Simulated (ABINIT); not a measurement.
MgH2 (P4_2/mnm), treated twice.

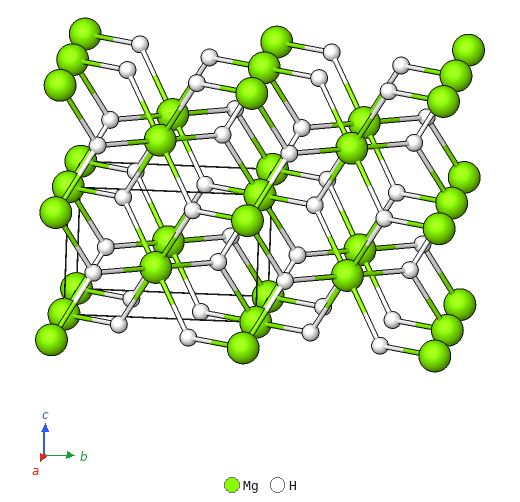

The structure (magnesium green, hydrogen white). 2×2×2 cells are drawn. Some periodic images of atoms are drawn too.

Symmetry: P4_2/mnm, No. 136, tetragonal system. The conventional cell has a = 4.517 Å, b = 4.517 Å, c = 3.020 Å, α = 90.00°, β = 90.00°, γ = 90.00°. Nearest to Mg lie 6 H at 1.95 Å. H has 3 Mg at 1.95 Å nearest. Farther neighbours are not listed.

```
Mg H
1.0
     4.51680    0.00000    0.00000
     0.00000    4.51680    0.00000
     0.00000    0.00000    3.02050
Mg H
2 4
Direct
  0.00000 0.00000 0.00000
  0.50000 0.50000 0.50000
  0.30600 0.30600 0.00000
  0.19400 0.80600 0.50000
  0.69400 0.69400 0.00000
  0.80600 0.19400 0.50000
```

The cell and positions come from the Crystallography Open Database and are kept as given unless a step says otherwise.

The first (ABINIT, G0W0 on PBE, norm-conserving files, 4×4×4 mesh, 143 bands, screening to 152.4 eV, Godby-Needs plasmon pole) moved the gap on the mesh from 3.90 eV to 5.91 eV.

Q: What gap does the second give (ABINIT, one-shot SEX on PBE, norm-conserving files, 4×4×4 mesh, 143 bands, screening to 152.4 eV, static)?

5.08 eV, that is −0.84 eV from the first. Screened exchange alone lacks the Coulomb hole, so its gap is no guide.

The 4×4×4 mesh is coarse for this cell, which bears on the long-range parts of exchange and screening.

Measured cost of this study's runs, whether or not they are used above (ABINIT, PBE, MgH2, 6 atoms, k-mesh 4×4×4, cutoff 38 Ha), all on 8 MPI ranks of Arm Neoverse V2, shared host:

| run | bands | screening cutoff | frequencies | wall time |
| --- | --- | --- | --- | --- |
| states at fixed density | 151 | – | – | 2.7 min |
| screening | 143 | 5.6 Ha | plasmon pole | 69 s |
| G0W0 self-energy | 143 | 5.6 Ha | plasmon pole | 25 s |
| one-shot SEX self-energy | 143 | 5.6 Ha | – | 2.8 s |

Each time is that of one step. Some steps read the files of earlier runs, which need not all be listed here.

[Paths, hosts, dates, memory and timing lines, banners, echoed tables and standing remarks are left out of the program output.]

[Logs are printed without paths, hosts, clocks, repeated set-up lines and the standing remarks that a program may print on its own settings, such as how far it seeks lower states.]

[Runs of the session that timed out or met a known fault of the program may be left out.]

[Hosts, paths, dates, database ids (printed as entryN), source tags and the programs' standing remarks are cut or masked in the printed files.]

[G0W0 gaps are taken among the corrected bands and points alone; a level outside them can change the order at an edge.]

[Where the unnamed code stands beside ABINIT at settings called matched, ABINIT's density can come from a denser mesh and the files from another edition; pairs whose starting gaps differed by over 0.03 eV were left out, so agreement reads better than it is.]
